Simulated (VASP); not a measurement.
## Native point defects of MoS2

Aim: formation energies of the vacancies and antisites of MoS2, in the two limits of its composition. The start is a cell from a database of measured crystal structures.

Main program and level: VASP 6.6.1; PBE, no spin polarisation; plane waves and PAW (Mo, S), in the first sound run; inputs show where later runs differ.

The database entry behind the starting cell differs from later determinations by our own check (about 0.3 % long), so it need not match the best structure at ambient conditions.

### Step 1. The host crystal

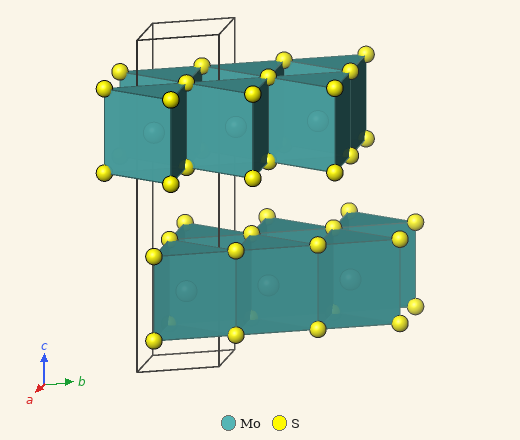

The starting structure, seen slightly off an axis (molybdenum teal, sulfur yellow). 2×3×1 cells are drawn. Some periodic images of atoms are drawn too.

### Step 2. The host at zero pressure

First cell and atoms are relaxed at a raised cutoff, so that later runs start from this functional's own cell.

Input file INCAR:

```
SYSTEM = MoS2
PREC = Accurate
ENCUT = 350
EDIFF = 1E-06
NELM = 120
ISMEAR = 0
SIGMA = 0.05
LREAL = .FALSE.
ALGO = Normal
GGA = PE
NBANDS = 24
LASPH = .TRUE.
LORBIT = 11
LWAVE = .FALSE.
LCHARG = .FALSE.
KPAR = 8
IBRION = 2
NSW = 40
ISIF = 3
EDIFFG = -0.02
POTIM = 0.4
```

Input file POSCAR:

```
MoS2
1.0
    3.1690000000      0.0000000000      0.0000000000
   -1.5845000000      2.7444345046      0.0000000000
    0.0000000000      0.0000000000     12.3240000000
Mo S
2 4
Direct
    0.6666666667      0.3333333333      0.7500000000
    0.3333333333      0.6666666667      0.2500000000
    0.6666666667      0.3333333333      0.3770000000
    0.3333333333      0.6666666667      0.8770000000
    0.6666666667      0.3333333333      0.1230000000
    0.3333333333      0.6666666667      0.6230000000
```

Input file KPOINTS:

```
Automatic mesh
0
Gamma
7 7 2
0 0 0
```

The projector-augmented-wave data sets are Mo and S (PBE family, release 64).

Command:

```sh
mpirun -np 8 vasp_std
```

What it wrote:

```text
[banner, memory and clock lines left out]
running    8 mpi-ranks, on    1 nodes
 distrk:  each k-point on    1 cores,    8 groups
 distr:  one band on    1 cores,    1 groups

 POSCAR found type information on POSCAR MoS
 POSCAR found :  2 types and       6 ions
|                                                                             |
|           W    W    AA    RRRRR   N    N  II  N    N   GGGG   !!!           |
|           W    W   A  A   R    R  NN   N  II  NN   N  G    G  !!!           |
|           W    W  A    A  R    R  N N  N  II  N N  N  G       !!!           |
|           W WW W  AAAAAA  RRRRR   N  N N  II  N  N N  G  GGG   !            |
|           WW  WW  A    A  R   R   N   NN  II  N   NN  G    G                |
|           W    W  A    A  R    R  N    N  II  N    N   GGGG   !!!           |
|                                                                             |
|     For optimal performance we recommend to set                             |
|       NCORE = 2 up to number-of-cores-per-socket                            |
|     NCORE specifies how many cores store one orbital (NPAR=cpu/NCORE).      |
|     This setting can greatly improve the performance of VASP for DFT.       |
|     The default, NCORE=1 might be grossly inefficient on modern             |
|     multi-core architectures or massively parallel machines. Do your        |
|     Unfortunately you need to use the default for GW and RPA                |
|     calculations (for HF NCORE is supported but not extensively tested      |
|     yet).                                                                   |
|                                                                             |

 LDA part: xc-table for (Slater+PW92), standard interpolation
 POSCAR, INCAR and KPOINTS ok, starting setup
 FFT: planning ... GRIDC
 FFT: planning ... GRID_SOFT
 FFT: planning ... GRID
 WAVECAR not read
 entering main loop
       N       E                     dE             d eps       ncg     rms          rms(c)
DAV:   1     0.146460157521E+03    0.14646E+03   -0.13000E+04   768   0.966E+02
DAV:   2    -0.356218437883E+02   -0.18208E+03   -0.17470E+03  1064   0.225E+02
DAV:   3    -0.463796670743E+02   -0.10758E+02   -0.10688E+02  1016   0.562E+01
DAV:   4    -0.465927701439E+02   -0.21310E+00   -0.21269E+00  1024   0.836E+00
DAV:   5    -0.465979347773E+02   -0.51646E-02   -0.51630E-02  1032   0.119E+00    0.359E+01
DAV:   6    -0.443198401314E+02    0.22781E+01   -0.17401E+01   976   0.208E+01    0.138E+01
DAV:   7    -0.439175949193E+02    0.40225E+00   -0.88764E+00   992   0.174E+01    0.996E+00
DAV:   8    -0.435100803269E+02    0.40751E+00   -0.12391E+00  1032   0.646E+00    0.244E+00
DAV:   9    -0.435128543293E+02   -0.27740E-02   -0.14364E-01  1080   0.207E+00    0.698E-01
DAV:  10    -0.435086845520E+02    0.41698E-02   -0.29582E-02  1080   0.978E-01    0.289E-01
DAV:  11    -0.435087248121E+02   -0.40260E-04   -0.32565E-03  1096   0.359E-01    0.837E-02
DAV:  12    -0.435087078859E+02    0.16926E-04   -0.40061E-04  1048   0.126E-01    0.409E-02
DAV:  13    -0.435087209783E+02   -0.13092E-04   -0.48657E-05  1040   0.459E-02    0.219E-02
DAV:  14    -0.435087266375E+02   -0.56592E-05   -0.11875E-05   920   0.205E-02    0.467E-03
DAV:  15    -0.435087267336E+02   -0.96082E-07   -0.11899E-06   728   0.614E-03
   1 F= -.43508727E+02 E0= -.43508727E+02  d E =-.435087E+02
 curvature:   0.00 expect dE= 0.000E+00 dE for cont linesearch  0.000E+00
 trial: gam= 0.00000 g(F)=  0.401E-03 g(S)=  0.283E-01 ort = 0.000E+00 (trialstep = 0.100E+01)
 search vector abs. value=  0.287E-01
 bond charge predicted
       N       E                     dE             d eps       ncg     rms          rms(c)
DAV:   1    -0.435584527718E+02   -0.49726E-01   -0.14646E+00   784   0.658E+00    0.239E+00
DAV:   2    -0.435235419012E+02    0.34911E-01   -0.53684E-02   768   0.125E+00    0.117E+00
DAV:   3    -0.435124361936E+02    0.11106E-01   -0.36483E-02   776   0.838E-01    0.304E-01
DAV:   4    -0.435124247558E+02    0.11438E-04   -0.52531E-04   976   0.139E-01    0.256E-01
DAV:   5    -0.435124144766E+02    0.10279E-04   -0.31448E-04  1000   0.101E-01    0.971E-02
DAV:   6    -0.435123492484E+02    0.65228E-04   -0.34058E-04  1048   0.108E-01    0.551E-02
DAV:   7    -0.435123477590E+02    0.14893E-05   -0.12666E-05  1032   0.241E-02    0.312E-02
DAV:   8    -0.435123465706E+02    0.11884E-05   -0.11423E-05   968   0.165E-02    0.177E-02
DAV:   9    -0.435123454982E+02    0.10724E-05   -0.12986E-06   520   0.764E-03    0.129E-02
DAV:  10    -0.435123457308E+02   -0.23262E-06   -0.45070E-07   488   0.492E-03
   2 F= -.43512346E+02 E0= -.43512346E+02  d E =-.361900E-02
[... from here on, the cycles between the ionic steps are left out ...]
   3 F= -.43516822E+02 E0= -.43516822E+02  d E =-.809522E-02
   4 F= -.43525450E+02 E0= -.43525450E+02  d E =-.862757E-02
   5 F= -.43538078E+02 E0= -.43538078E+02  d E =-.212565E-01
   6 F= -.43544874E+02 E0= -.43544874E+02  d E =-.679601E-02
   7 F= -.43559865E+02 E0= -.43559865E+02  d E =-.217866E-01
   8 F= -.43569683E+02 E0= -.43569683E+02  d E =-.316046E-01
   9 F= -.43573229E+02 E0= -.43573229E+02  d E =-.354610E-02
  10 F= -.43573446E+02 E0= -.43573446E+02  d E =-.376315E-02
  11 F= -.43573542E+02 E0= -.43573542E+02  d E =-.957684E-04
 trial-energy change:   -0.000096  1 .order   -0.000230   -0.006158    0.005697
 step:   0.6154(harm=  0.6362)  dis= 0.00748  next Energy=   -43.574976 (dE=-0.153E-02)
 bond charge predicted
       N       E                     dE             d eps       ncg     rms          rms(c)
DAV:   1    -0.435832536770E+02   -0.97117E-02   -0.59575E-01   792   0.370E+00    0.793E-01
DAV:   2    -0.435772234879E+02    0.60302E-02   -0.27974E-02   792   0.977E-01    0.435E-01
DAV:   3    -0.435756330034E+02    0.15905E-02   -0.19504E-03   920   0.217E-01    0.232E-01
DAV:   4    -0.435749458573E+02    0.68715E-03   -0.23788E-03   800   0.224E-01    0.865E-02
DAV:   5    -0.435749652932E+02   -0.19436E-04   -0.15546E-04   904   0.807E-02    0.502E-02
DAV:   6    -0.435749675673E+02   -0.22741E-05   -0.85877E-05   976   0.531E-02    0.131E-02
DAV:   7    -0.435749644599E+02    0.31074E-05   -0.57952E-06   976   0.155E-02    0.674E-03
DAV:   8    -0.435749647486E+02   -0.28869E-06   -0.10857E-06   456   0.555E-03
  12 F= -.43574965E+02 E0= -.43574965E+02  d E =-.151859E-02
 curvature:  -1.90 expect dE=-0.619E-04 dE for cont linesearch -0.192E-07
 trial: gam= 0.04133 g(F)=  0.136E-04 g(S)=  0.191E-04 ort = 0.174E-04 (trialstep = 0.110E+01)
 search vector abs. value=  0.854E-04
 reached required accuracy - stopping structural energy minimisation
```

Run time: 33 s. Hardware: 8 MPI ranks of Intel Xeon 6975P-C (Granite Rapids), shared host; peak memory 1.6 GiB; 3.7 min of CPU time.

Lines that name or quote the potential files are left out of all logs, and their timing lines are given in words.

OUTCAR, selected parts (step 2):

```text
ion  position               nearest neighbor table
   1  0.667  0.333  0.750-   4 2.41   6 2.41   4 2.41   6 2.41   4 2.41   6 2.41
   2  0.333  0.667  0.250-   3 2.41   5 2.41   3 2.41   5 2.41   3 2.41   5 2.41
   3  0.667  0.333  0.377-   2 2.41   2 2.41   2 2.41
   4  0.333  0.667  0.877-   1 2.41   1 2.41   1 2.41
   5  0.667  0.333  0.123-   2 2.41   2 2.41   2 2.41
   6  0.333  0.667  0.623-   1 2.41   1 2.41   1 2.41

  LATTYP: Found a hexagonal cell.
 ALAT       =     3.1690000000
 C/A-ratio  =     3.8889239508

 Subroutine GETGRP returns: Found 24 space group operations
 (whereof 12 operations were pure point group operations)

The static configuration has the point symmetry D_3d.
 The point group associated with its full space group is D_6h.

 Found     16 irreducible k-points:

   k-points           NKPTS =     16   k-points in BZ     NKDIM =     16   number of bands    NBANDS=     24

   dimension x,y,z NGX =    20 NGY =   20 NGZ =   80
   dimension x,y,z NGXF=    40 NGYF=   40 NGZF=  160

   ENCUT  =  350.0 eV  25.72 Ry    5.07 a.u.   4.83  4.83 18.80*2*pi/ulx,y,z

   NELECT =      36.0000    total number of electrons

 k-points in reciprocal lattice and weights: Automatic mesh
   0.00000000  0.00000000  0.00000000       0.010
   0.14285714  0.00000000  0.00000000       0.061
   0.28571429  0.00000000  0.00000000       0.061
   0.42857143 -0.00000000  0.00000000       0.061
   0.14285714  0.14285714  0.00000000       0.061
   0.28571429  0.14285714  0.00000000       0.122
   0.42857143  0.14285714  0.00000000       0.061
   0.28571429  0.28571429  0.00000000       0.061
   0.00000000  0.00000000  0.50000000       0.010
[...]
0.42857143  0.14285714  0.50000000       0.061
   0.28571429  0.28571429  0.50000000       0.061

 average (electrostatic) potential at core
       1 -39.3024       2 -39.3024       3 -87.1595       4 -87.1595       5 -87.1595
       6 -87.1595

 E-fermi :   4.7184

 k-point     1 :       0.0000    0.0000    0.0000
  band No.  band energies     occupation
    ...
     14       2.6542      2.00000
     15       2.6542      2.00000
     16       3.0593      2.00000
     17       3.7829      2.00000
     18       4.5047      2.00000
     19       6.9107      0.00000
     20       6.9107      0.00000
     21       6.9205      0.00000
     22       6.9205      0.00000
     23       7.1150      0.00000
    ...

 k-point     2 :       0.1429    0.0000    0.0000
  band No.  band energies     occupation
    ...
     14       2.2297      2.00000
     15       2.8481      2.00000
     16       3.4293      2.00000
     17       3.7199      2.00000
     18       4.1148      2.00000
     19       6.4171      0.00000
     20       6.6451      0.00000
     21       6.7506      0.00000
     22       6.7939      0.00000
     23       6.8065      0.00000
    ...

 k-point     3 :       0.2857    0.0000    0.0000
  band No.  band energies     occupation
    ...
     14       2.5418      2.00000
     15       2.5659      2.00000
     16       2.8719      2.00000
     17       3.1972      2.00000
     18       3.2832      2.00000
     19       6.0998      0.00000
     20       6.3664      0.00000
     21       6.4281      0.00000
     22       6.6378      0.00000
     23       7.0575      0.00000
    ...

  Total       -0.0000001     -0.0000001     -0.0544994      0.0000000      0.0000000      0.0000000
  in kB       -0.0000017     -0.0000017     -0.7407231      0.0000000      0.0000000      0.0000000
  external PRESSURE =      -0.2469088 kB  Pullay stress =       0.0000000 kB

  energy-cutoff  :      350.00
  volume of cell :      117.88
      direct lattice vectors                 reciprocal lattice vectors
     3.181443044  0.000000000  0.000000000     0.314322773  0.181474338  0.000000000
    -1.590721522  2.755210497 -0.000000000    -0.000000000  0.362948675  0.000000000
    -0.000000000 -0.000000000 13.448299785    -0.000000000  0.000000000  0.074358842

 POSITION                                       TOTAL-FORCE (eV/Angst)
 -----------------------------------------------------------------------------------
      1.59072      0.91840     10.08622        -0.000000     -0.000000      0.000000
     -0.00000      1.83681      3.36207         0.000000      0.000000      0.000000
      1.59072      0.91840      4.92603        -0.000000     -0.000000     -0.009378
     -0.00000      1.83681     11.65018        -0.000000      0.000000     -0.009378
      1.59072      0.91840      1.79812        -0.000000     -0.000000      0.009378
     -0.00000      1.83681      8.52227         0.000000      0.000000      0.009378
 -----------------------------------------------------------------------------------
    total drift:                               -0.000000      0.000000     -0.000000

  FREE ENERGIE OF THE ION-ELECTRON SYSTEM (eV)
  ---------------------------------------------------
  free  energy   TOTEN  =       -43.5749647486 eV

  energy  without entropy=      -43.5749647486  energy(sigma->0) =      -43.57496475

 reached required accuracy - stopping structural energy minimisation

 total charge
# of ion       s       p       d       tot
------------------------------------------
    1        0.416   0.599   4.414   5.429
    2        0.416   0.599   4.414   5.429
    3        1.364   2.332   0.000   3.696
    4        1.364   2.332   0.000   3.696
    5        1.364   2.332   0.000   3.696
    6        1.364   2.332   0.000   3.696
--------------------------------------------------
tot          6.290  10.524   8.827  25.642

[... 3 further parts left out ...]
```

This run has no spin polarisation, although Mo can carry a moment. The gap is read on the k-mesh alone, so it is an upper bound where the band edges lie off the mesh. After so large a change of volume the plane waves of the start cell no longer fit, so the final stress carries a basis-set error. The data set Mo keeps the semicore shell frozen, which is cheaper and a little less accurate. The run keeps the 24 symmetry operations of its start, so it cannot find a distortion of lower symmetry.

Step by step:

```
step  energy less that of the first step (eV)  largest force (eV/Å)  pressure (GPa)  volume (Å³)
   1                                   0.0000                0.0510            1.79       107.18
   2                                  -0.0036                0.4100           -1.51       109.68
   3                                  -0.0081                0.2587           -0.14       108.60
   4                                  -0.0167                0.1887           -0.13       109.26
   5                                  -0.0294                0.0255           -0.06       111.24
   6                                  -0.0361                0.0079           -0.08       111.65
   7                                  -0.0511                0.0411           -0.10       112.88
   8                                  -0.0610                0.1274            0.04       115.27
   9                                  -0.0645                0.0013            0.51       116.38
  10                                  -0.0647                0.0400            0.66       116.75
  11                                  -0.0648                0.0601           -0.68       119.01
  12                                  -0.0662                0.0094           -0.02       117.88
```

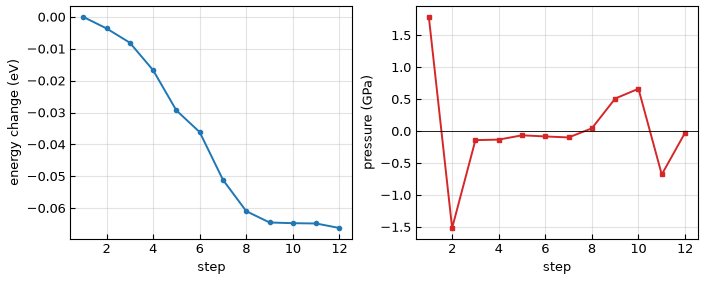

Energy and pressure along the relaxation.

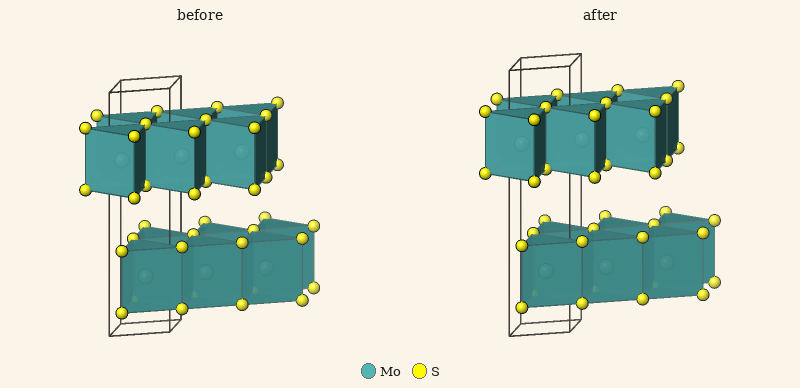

The structure before and after the relaxation, drawn at the same scale.

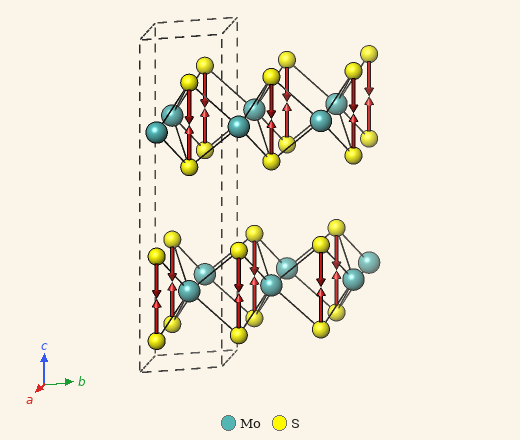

Displacements in the relaxation, exaggerated, measured against the changing cell; the longest in the cell stands for 0.14 Å. 2×3×1 cells are drawn.

```
conventional cell, symmetrised  before   after   change
                         a (Å)   3.169   3.181   +0.4 %
                         b (Å)   3.169   3.181   +0.4 %
                         c (Å)  12.324  13.448   +9.1 %
              volume (Å³/atom)   17.86   19.65  +10.0 %
```

The atoms that moved most (Å, as changes of fractional coordinates times the final cell):

```
atom     dx     dy      dz  length
  S3  0.000  0.000  -0.144   0.144
  S5  0.000  0.000   0.144   0.144
  S6  0.000  0.000   0.144   0.144
  S4  0.000  0.000  -0.144   0.144
```

Final coordinates:

```xyz
6
Lattice="3.1814 0.0000 0.0000 -1.5907 2.7552 0.0000 0.0000 0.0000 13.4483" Properties=species:S:1:pos:R:3 pbc="T T T"
Mo    1.5907    0.9184   10.0862
Mo    0.0000    1.8368    3.3621
S     1.5907    0.9184    4.9260
S     0.0000    1.8368   11.6502
S     1.5907    0.9184    1.7981
S     0.0000    1.8368    8.5223
```

This step gave:

| Property | Result |
| --- | --- |
| electronic cycles | 110 |
| electrons | 36 |
| free energy (TOTEN) | -43.57 eV |
| Fermi energy | 4.718 eV |
| metallic | no |
| gap on the k-mesh | 1.391 eV |
| least direct gap on the k-mesh | 2.075 eV |

The run ended after 12 ionic steps, 0.066 eV below its first step, once forces and stress met EDIFFG = -0.02.

An edge changed by 9 % against the database cell. Without a dispersion term, weakly bound directions of a crystal swell by this much or more.

(Part 1 of 23 ends here.)

[Lines on the potential files, build, host, timing and source positions are cut from VASP's logs without a mark.]

[Logs are printed without paths, hosts, clocks, repeated set-up lines and the standing remarks that a program may print on its own settings, such as how far it seeks lower states.]

[Hosts, paths, dates, database ids (printed as entryN), source tags and the programs' standing remarks are cut or masked in the printed files.]

[Runs that stopped without an error message from VASP are left out.]

[In band tables of VASP the shares of atoms and orbitals are scaled to a sum of 1 inside the atoms' spheres.]
